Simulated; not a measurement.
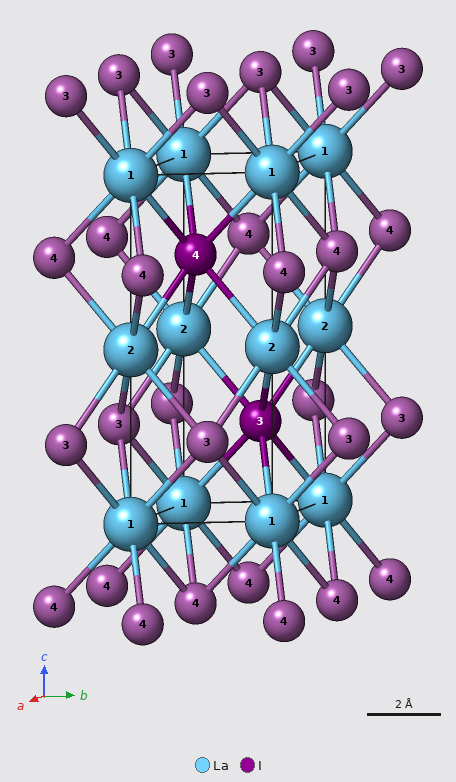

Figure 1. The input geometry (ball-and-stick view of the cell of the calculation, seen slightly off an axis; neighbours outside the cell are drawn fainter; atoms are numbered from 1 in the order of the input). An atom can appear more than once, as a periodic image. Near neighbours in the periodic cell (some may lie outside the picture): La has 6 I at 3.33 Å; I has 6 La at 3.33 Å.

# Run report: LaI, geometry relaxation (part 1 of 2)

LaI (P6₃/mmc, 4 atoms in the cell), computed with DFT, PBE, plane waves, PAW, spin-polarised.

The structure derives from an entry of the Crystallography Open Database. Figures and captions count atoms from 1; the log counts them from 0 in places.

### Input
```yaml
crystal:
  lattice:
    - [3.94225555, 0.0, 0.0]
    - [-1.97112778, 3.41409346, 0.0]
    - [0.0, 0.0, 9.74426686]
  atoms:
    - { symbol: La, position: [0.0, 0.0, 0.0], spin: 0.2 }
    - { symbol: La, position: [0.0, 0.0, 0.5], spin: 0.2 }
    - { symbol: I, position: [0.3333333333, 0.6666666667, 0.25], spin: 0.2 }
    - { symbol: I, position: [0.6666666667, 0.3333333333, 0.75], spin: 0.2 }
basis:
  ecutwfc: 420
kpoints:
  mp_grid: { grid: [6, 6, 3] }
hamiltonian:
  xc: pbe
scf:
  occupations: { method: gaussian, width: 0.05 }
output:
  forces: true
  eigenvalues: true
  stress: true
relax:
  adjacent_minimum: "off"
  f_tol: 0.005
  max_steps: 80
  cell: { stress_tol: 0.05 }
magnetization:
  spin_polarized: true
```

Run on 8 threads of Intel Xeon @ 2.50GHz (Skylake/Cascade Lake), 32 GiB of memory available, shared host.

Launch command:
```bash
dft run input.yaml --threads 8 --pin off --max-ram 14336MiB --backend cpu --events-out ev --progress --plain --runs-dir out
```

### Log
```
The last accepted step is kept in [file] (removed where the run ends without a failure and the disk answers)
Engine: dft, x86_64-unknown-linux-gnu
Pseudopotentials: kind: paw
Pseudopotential: La, paw, valence charge 11, recommended cutoff 420 eV (normal), La.paw
Pseudopotential: I, paw, valence charge 17, recommended cutoff 420 eV (normal), I.paw
Functional definition: PBE
  parameter kappa = 0.804
  parameter beta = 0.06672455060314922
  exchange = pbe_x(kappa = kappa, mu = beta*pi^2/3)
  correlation = pbe_c(beta = beta)
Crystal: 4 atoms, lattice volume = 131.150 Å³
Basis set: ecut = 420 eV, 2589 PW (Γ), exchange–correlation on 54×54×144 points (8 copies of the dense FFT grid, shifted against one another)
Bands: 35, of which v1, the nominal top of the filled ones, is band 28 counted from 1 (27 counted from 0)
Symmetry: 24 space group operations
Space group: P63/mmc (ITA 194), of the structure as read, at distance tolerance 5.1e-5 Å
Magnetic group: BNS 194.263 (UNI 1493), of the structure as read, at distance tolerance 5.1e-5 Å
k-points: 14 of 108
Non-local potential: La, projectors of the file, l = 0: 3, l = 1: 2, l = 2: 2, l = 3: 3
Non-local potential: I, projectors of the file, l = 0: 2, l = 1: 2, l = 2: 2, l = 3: 2
PAW form: soft (Blöchl's): semilocal exchange-correlation on the pseudo side does not see the compensation charge
PAW one-centre angular grid: La, 590 points (default); XC on 64 Gauss nodes
PAW one-centre angular grid: I, 590 points (default); XC on 64 Gauss nodes
Initial density: superposition of atomic densities (chi_scale 0.1, normalization cell, long waves kept (reshape's long-wave potential 0.00 eV rms))
Starting moments: Σ|m| = 0.8 μB on 4 of 4 sites
Initial wavefunctions: pseudopotential atomic-orbital guess
Functional: x = pbe(κ = 0.804, μ = 0.2195149727645171), c = pbe(β = 0.06672455060314922)
SCF iter   1: F=—  HF=-27534.629997 eV  |F-HF|=—  |Δ(HF+E_count)|=         —  Δρ=7.04e-2 (↑7.04e-2 ↓6.37e-2)  dr2=6.47e1  dr2_m=1.98e-2  M=0.522 μB ∫|m|=0.525 μB  β_m=0.30  ethr=3.10e-3  ⟨swp⟩=5.3  Hψ=3444  notcnv=0
Mixer restart at iter 1: flushing history
preconditioner: auto → Kerker (q_TF=auto, 2.368 Å⁻¹)  [metal: Δε(μ)=0.011 eV  Ē_g=9.118 eV  σ=0.050 eV  W_gap=0.12  n_scr=36 (ndim 8)  ℏωp=18.3 eV  f_vac=0.000  D(μ)=12.39/eV (n_scr^D=162)]
spin=Collinear: Kerker preconditioning applied to the charge; magnetization (m = ρ↑ − ρ↓) channel mixes plain (no charge-response kernel on spin).
SCF iter   2: F=—  HF=-27533.568635 eV  |F-HF|=—  |Δ(HF+E_count)|=    1.06e0  Δρ=2.94e-2 (↑2.94e-2 ↓2.44e-2)  dr2=1.10e1  dr2_m=4.88e-2  M=0.077 μB ∫|m|=0.081 μB  β_m=0.32  ethr=3.10e-3  ⟨swp⟩=7.9  Hψ=3924  notcnv=0  defer=10
SCF iter   3: F=—  HF=-27532.051540 eV  |F-HF|=—  |Δ(HF+E_count)|=    1.52e0  Δρ=2.01e-2 (↑2.01e-2 ↓1.70e-2)  dr2=5.74e0  dr2_m=1.95e-2  M=0.058 μB ∫|m|=0.061 μB  β_m=0.55  ethr=3.10e-3  ⟨swp⟩=3.6  Hψ=1783  notcnv=0  defer=33
SCF iter   4: F=—  HF=-27530.213798 eV  |F-HF|=—  |Δ(HF+E_count)|=    1.84e0  Δρ=4.88e-3 (↑4.88e-3 ↓4.58e-3)  dr2=4.25e-1  dr2_m=4.47e-4  M=0.009 μB ∫|m|=0.014 μB  β_m=0.77  ethr=3.10e-3  ⟨swp⟩=5.1  Hψ=2114  notcnv=0  defer=36
SCF iter   5: F=—  HF=-27530.354066 eV  |F-HF|=—  |Δ(HF+E_count)|=   1.40e-1  Δρ=3.48e-3 (↑3.48e-3 ↓2.60e-3)  dr2=6.52e-2  dr2_m=4.35e-4  M=-0.004 μB ∫|m|=0.006 μB  β_m=0.89  ethr=7.58e-4  ⟨swp⟩=4.6  Hψ=1855  notcnv=0  defer=38
SCF iter   6: F=—  HF=-27530.335959 eV  |F-HF|=—  |Δ(HF+E_count)|=         —  Δρ=6.49e-4 (↑6.49e-4 ↓4.09e-4)  dr2=2.45e-3  dr2_m=3.01e-5  M=-0.005 μB ∫|m|=0.005 μB  β_m=0.89  ethr=1.16e-4  ⟨swp⟩=5.4  Hψ=1955  notcnv=0  defer=38
SCF iter   7: F=—  HF=-27530.338332 eV  |F-HF|=—  |Δ(HF+E_count)|=   2.37e-3  Δρ=2.82e-4 (↑2.82e-4 ↓1.87e-4)  dr2=4.12e-4  dr2_m=5.53e-6  M=-0.003 μB ∫|m|=0.003 μB  β_m=0.94  ethr=4.38e-6  ⟨swp⟩=2.9  Hψ=1683  notcnv=0  defer=38
SCF iter   8: F=—  HF=-27530.338645 eV  |F-HF|=—  |Δ(HF+E_count)|=   3.13e-4  Δρ=6.91e-5 (↑6.91e-5 ↓5.51e-5)  dr2=3.19e-5  dr2_m=1.69e-7  M=-0.001 μB ∫|m|=0.001 μB  β_m=0.97  ethr=7.36e-7  ⟨swp⟩=2.2  Hψ=1332  notcnv=0  defer=38
SCF iter   9: F=—  HF=-27530.338641 eV  |F-HF|=—  |Δ(HF+E_count)|=   3.92e-6  Δρ=2.20e-5 (↑2.20e-5 ↓1.75e-5)  dr2=2.66e-6  dr2_m=1.69e-8  M=-0.000 μB ∫|m|=0.000 μB  β_m=0.99  ethr=5.69e-8  ⟨swp⟩=2.3  Hψ=1462  notcnv=0  defer=38
SCF iter  10: F=—  HF=-27530.338641 eV  |F-HF|=—  |Δ(HF+E_count)|=   3.59e-7  Δρ=7.71e-6 (↑7.71e-6 ↓5.66e-6)  dr2=3.70e-7  dr2_m=2.27e-9  M=-0.000 μB ∫|m|=0.000 μB  β_m=0.99  ethr=4.75e-9  ⟨swp⟩=2.4  Hψ=1441  notcnv=0  defer=37
SCF iter  11: F=—  HF=-27530.338641 eV  |F-HF|=—  |Δ(HF+E_count)|=   8.49e-8  Δρ=1.05e-6 (↑1.03e-6 ↓1.05e-6)  dr2=6.05e-9  dr2_m=1.04e-11  M=-0.000 μB ∫|m|=0.000 μB  β_m=0.99  ethr=6.61e-10  ⟨swp⟩=2.4  Hψ=1504  notcnv=0  defer=37
SCF iter  12: F=-27530.338641 eV  HF=-27530.338641 eV  |F-HF|=7.64e-11  |Δ(HF+E_count)|=   2.03e-9  Δρ=1.59e-7 (↑1.56e-7 ↓1.59e-7)  dr2=1.13e-10  dr2_m=3.09e-12  M=-0.000 μB ∫|m|=0.000 μB  ethr=1.08e-11  ⟨swp⟩=14.8  Hψ=6291  notcnv=0
the search or the solves at the SCF's close seem to have found levels that the self-consistency loop had missed (the run counts 2). By its estimate they hold under 1e-12 electrons; where the run keeps them, the occupations were computed again with them
WARN: the starting moments were not kept: the SCF closed with an absolute magnetisation of 1.0e-5 μB, where they sum to 0.8 μB in size (4 sites). That is at most 0.1 of that sum. Measured as dr2_m measures the in/out step, that magnetisation stands 3.3e-12 eV from none, at or under the dr2_threshold of 1.0e-7 eV: it is no larger than a step whose dr2_m would equal this threshold. The system may hold no moment; this SCF shows only that its start led to no more than that. To try another start: raise the starting moments (crystal.atoms[].spin, magnetization.per_species, magnetization.initial_magnetization, or on a non-collinear deck that types none of these the spinor_matrix: blocks that start its atoms; where the total moment is fixed, keep their sum and leave initial_magnetization as it is; typed ones take the place of any that the run laid by itself, positive ones on a crystal's lanthanoids without a Hubbard term where scf.initial_density.shell_occupations: [] is typed) or, if the notice of its spin-set hold's release reads "site moments contracting" or "site moments show no strong build", lengthen the hold (scf.mixing.spin_hold: { on: { confirm: 4 } }). Each may lead to a state that holds a moment. A second SCF, from the converged charge density, with the starting moments and any scf.initial_density.shell_occupations laid on it anew, would have followed, and was not run: the deck does not ask for one (magnetization.retry_lost_moments is false, the default). To let it run, set magnetization.retry_lost_moments: true and run the deck again, where that key's refused combinations let it; where memory then withholds it, that run's warning says so.
SCF 1 converged in 12 iterations: F = -27530.338641 eV  dr2 = 1.13e-10
  greatest PAW one-centre occupation: 0.999 electrons in one spin orbital (limit 2), on the I atom at site 3 (counted from 0), in its partial waves of l = 2
relax step   1: F+E_penalty+E_count = -27530.33864054 eV  Δ(F+E_penalty+E_count) = +0.000e0 eV  max|allowed force component| = 6.939e-18 eV/Å  Δτ_max = 0.0000 Å  P = +0.588 GPa  Ω = 131.150 Å³  (12 SCF iters, dr2 threshold 1.00e-7 eV, accepted)
Crystal: 4 atoms, lattice volume = 133.389 Å³
Basis set: ecut = 420 eV, 2625 PW (Γ), exchange–correlation on 54×54×144 points (8 copies of the dense FFT grid, shifted against one another)
Initial density: handed on by an earlier stage of this run
Starting moments: Σ|m| = 0.8 μB on 4 of 4 sites; this step starts from the density that it was given
Initial wavefunctions: those handed on with the density
iter 1 solved again at ethr=1.47e-5 eV; its pass at ethr=3.10e-3 eV (dr2=8.25e-3 eV) is discarded
SCF iter   1: F=—  HF=-27530.347088 eV  |F-HF|=—  |Δ(HF+E_count)|=         —  Δρ=6.73e-4 (↑6.73e-4 ↓6.31e-4)  dr2=8.52e-3  dr2_m=1.22e-5  M=-0.004 μB ∫|m|=0.004 μB  β_m=0.65  ethr=1.47e-5  ⟨swp⟩=2.7  Hψ=7195  notcnv=0
preconditioner: auto → Resta (q_TF=auto, 2.361 Å⁻¹)  ε∞=3.6  [insulator: Δε(μ)=0.085 eV  Ē_g=11.192 eV  σ=0.050 eV  W_gap=0.53  n_scr=36 (ndim 8)  ℏωp=18.2 eV  f_vac=0.000  D(μ)=3.79/eV (n_scr^D=36)  ε∞_Penn≈3.6]
spin=Collinear: Resta preconditioning applied to the charge; magnetization (m = ρ↑ − ρ↓) channel mixes plain (no charge-response kernel on spin).
SCF iter   2: F=—  HF=-27530.345825 eV  |F-HF|=—  |Δ(HF+E_count)|=   1.26e-3  Δρ=2.76e-4 (↑2.76e-4 ↓2.72e-4)  dr2=1.22e-3  dr2_m=1.84e-6  M=-0.003 μB ∫|m|=0.003 μB  β_m=0.65  ethr=1.47e-5  ⟨swp⟩=2.0  Hψ=1200  notcnv=0
SCF iter   3: F=—  HF=-27530.345600 eV  |F-HF|=—  |Δ(HF+E_count)|=   2.26e-4  Δρ=8.24e-5 (↑8.12e-5 ↓8.24e-5)  dr2=4.67e-5  dr2_m=5.41e-8  M=-0.002 μB ∫|m|=0.002 μB  β_m=0.73  ethr=2.18e-6  ⟨swp⟩=2.3  Hψ=1408  notcnv=0
SCF iter   4: F=—  HF=-27530.345648 eV  |F-HF|=—  |Δ(HF+E_count)|=   4.82e-5  Δρ=2.92e-5 (↑2.82e-5 ↓2.92e-5)  dr2=5.57e-6  dr2_m=1.31e-8  M=-0.001 μB ∫|m|=0.001 μB  β_m=0.85  ethr=8.34e-8  ⟨swp⟩=2.8  Hψ=1580  notcnv=0
SCF iter   5: F=—  HF=-27530.345650 eV  |F-HF|=—  |Δ(HF+E_count)|=   2.19e-6  Δρ=6.36e-6 (↑5.80e-6 ↓6.36e-6)  dr2=1.93e-7  dr2_m=3.83e-9  M=-0.001 μB ∫|m|=0.001 μB  β_m=0.86  ethr=9.95e-9  ⟨swp⟩=2.4  Hψ=1322  notcnv=0
iter 6 did not close the SCF: its close was put off for a magnetic moment that had not settled (scf_convergence_deferred on its scf_iter line)
SCF iter   6: F=-27530.345650 eV  HF=-27530.345650 eV  |F-HF|=1.70e-8  |Δ(HF+E_count)|=   2.00e-7  Δρ=2.35e-6 (↑2.21e-6 ↓2.35e-6)  dr2=1.98e-8  dr2_m=1.78e-9  M=-0.001 μB ∫|m|=0.001 μB  β_m=0.93  ethr=3.46e-10  ⟨swp⟩=9.9  Hψ=5648  notcnv=0
iter 7 did not close the SCF: its close was put off for a magnetic moment that had not settled (scf_convergence_deferred on its scf_iter line)
SCF iter   7: F=-27530.345650 eV  HF=-27530.345650 eV  |F-HF|=3.61e-9  |Δ(HF+E_count)|=   2.85e-8  Δρ=8.89e-7 (↑8.89e-7 ↓8.64e-7)  dr2=9.52e-10  dr2_m=7.83e-10  M=-0.000 μB ∫|m|=0.000 μB  β_m=0.97  ethr=3.54e-11  ⟨swp⟩=1.2  Hψ=3169  notcnv=0
iter 8 did not close the SCF: its close was put off for a magnetic moment that had not settled (scf_convergence_deferred on its scf_iter line)
SCF iter   8: F=-27530.345650 eV  HF=-27530.345650 eV  |F-HF|=1.06e-9  |Δ(HF+E_count)|=   7.69e-9  Δρ=4.88e-7 (↑4.88e-7 ↓4.87e-7)  dr2=2.77e-11  dr2_m=2.83e-10  M=-0.000 μB ∫|m|=0.000 μB  β_m=0.98  ethr=1.70e-12  ⟨swp⟩=1.0  Hψ=2697  notcnv=0
SCF iter   9: F=-27530.345650 eV  HF=-27530.345650 eV  |F-HF|=1.20e-10  |Δ(HF+E_count)|=   3.44e-9  Δρ=1.84e-7 (↑1.84e-7 ↓1.71e-7)  dr2=2.37e-11  dr2_m=3.31e-11  M=-0.000 μB ∫|m|=0.000 μB  ethr=1.00e-12  ⟨swp⟩=1.0  Hψ=2761  notcnv=0
the starting moments were not kept: the SCF closed with an absolute magnetisation of 8.6e-5 μB, where they sum to 0.8 μB in size (4 sites). That is at most 0.1 of that sum. Measured as dr2_m measures the in/out step, that magnetisation stands 2.3e-10 eV from none, at or under the dr2_threshold of 4.0e-7 eV: it is no larger than a step whose dr2_m would equal this threshold.
SCF 2 converged in 9 iterations: F = -27530.345650 eV  dr2 = 2.37e-11
relax step   2: F+E_penalty+E_count = -27530.34565021 eV  Δ(F+E_penalty+E_count) = -7.010e-3 eV  max|allowed force component| = 2.024e-17 eV/Å  Δτ_max = 0.0000 Å  P = -0.145 GPa  Ω = 133.389 Å³  energy of the carried Pulay correction = -1.635e-4 eV  (9 SCF iters, dr2 threshold 4.00e-7 eV, accepted)
Crystal: 4 atoms, lattice volume = 133.091 Å³
iter 1 solved again at ethr=3.24e-7 eV; its pass at ethr=3.10e-3 eV (dr2=1.81e-4 eV) is discarded
SCF iter   1: F=—  HF=-27530.346223 eV  |F-HF|=—  |Δ(HF+E_count)|=         —  Δρ=1.49e-4 (↑1.49e-4 ↓1.48e-4)  dr2=2.39e-4  dr2_m=4.59e-7  M=0.000 μB ∫|m|=0.000 μB  β_m=0.65  ethr=3.24e-7  ⟨swp⟩=3.3  Hψ=6876  notcnv=0
preconditioner: auto → Resta (q_TF=auto, 2.362 Å⁻¹)  ε∞=3.7  [insulator: Δε(μ)=0.060 eV  Ē_g=11.178 eV  σ=0.050 eV  W_gap=0.54  n_scr=36 (ndim 8)  ℏωp=18.2 eV  f_vac=0.000  D(μ)=4.05/eV (n_scr^D=36)  ε∞_Penn≈3.7]
spin=Collinear: Resta preconditioning applied to the charge; magnetization (m = ρ↑ − ρ↓) channel mixes plain (no charge-response kernel on spin).
SCF iter   2: F=—  HF=-27530.346211 eV  |F-HF|=—  |Δ(HF+E_count)|=   1.18e-5  Δρ=6.47e-5 (↑6.30e-5 ↓6.47e-5)  dr2=2.57e-5  dr2_m=6.80e-8  M=0.000 μB ∫|m|=0.000 μB  β_m=0.57  ethr=3.24e-7  ⟨swp⟩=2.6  Hψ=1577  notcnv=0
SCF iter   3: F=—  HF=-27530.346210 eV  |F-HF|=—  |Δ(HF+E_count)|=   8.38e-7  Δρ=2.50e-5 (↑2.43e-5 ↓2.50e-5)  dr2=3.87e-6  dr2_m=6.98e-9  M=0.000 μB ∫|m|=0.000 μB  β_m=0.70  ethr=4.59e-8  ⟨swp⟩=2.6  Hψ=1456  notcnv=0
SCF iter   4: F=—  HF=-27530.346212 eV  |F-HF|=—  |Δ(HF+E_count)|=   1.32e-6  Δρ=5.02e-6 (↑5.02e-6 ↓4.94e-6)  dr2=1.44e-7  dr2_m=1.72e-10  M=0.000 μB ∫|m|=0.000 μB  β_m=0.85  ethr=6.91e-9  ⟨swp⟩=2.3  Hψ=1407  notcnv=0
SCF iter   5: F=-27530.346212 eV  HF=-27530.346212 eV  |F-HF|=1.41e-9  |Δ(HF+E_count)|=   1.18e-7  Δρ=7.36e-7 (↑7.04e-7 ↓7.36e-7)  dr2=1.86e-9  dr2_m=6.73e-12  M=0.000 μB ∫|m|=0.000 μB  ethr=2.57e-10  ⟨swp⟩=7.2  Hψ=4767  notcnv=0
the starting moments were not kept: the SCF closed with an absolute magnetisation of 3.9e-5 μB, where they sum to 0.8 μB in size (4 sites). That is at most 0.1 of that sum. Measured as dr2_m measures the in/out step, that magnetisation stands 5.0e-11 eV from none, at or under the dr2_threshold of 2.3e-7 eV: it is no larger than a step whose dr2_m would equal this threshold.
SCF 3 converged in 5 iterations: F = -27530.346212 eV  dr2 = 1.86e-9
relax step   3: F+E_penalty+E_count = -27530.34621166 eV  Δ(F+E_penalty+E_count) = -5.615e-4 eV  max|allowed force component| = 2.255e-17 eV/Å  Δτ_max = 0.0000 Å  P = -0.050 GPa  Ω = 133.091 Å³  energy of the carried Pulay correction = -1.418e-4 eV  (5 SCF iters, dr2 threshold 2.31e-7 eV, accepted)
Crystal: 4 atoms, lattice volume = 132.931 Å³
iter 1 solved again at ethr=1.67e-7 eV; its pass at ethr=3.10e-3 eV (dr2=9.33e-5 eV) is discarded
```

The run behind this (4 atoms in its input) took 9.6 s (wall time) on 8 threads of Intel Xeon Platinum 8259CL (Skylake/Cascade Lake). The machine was shared, so the time is rough. The program was a development build.
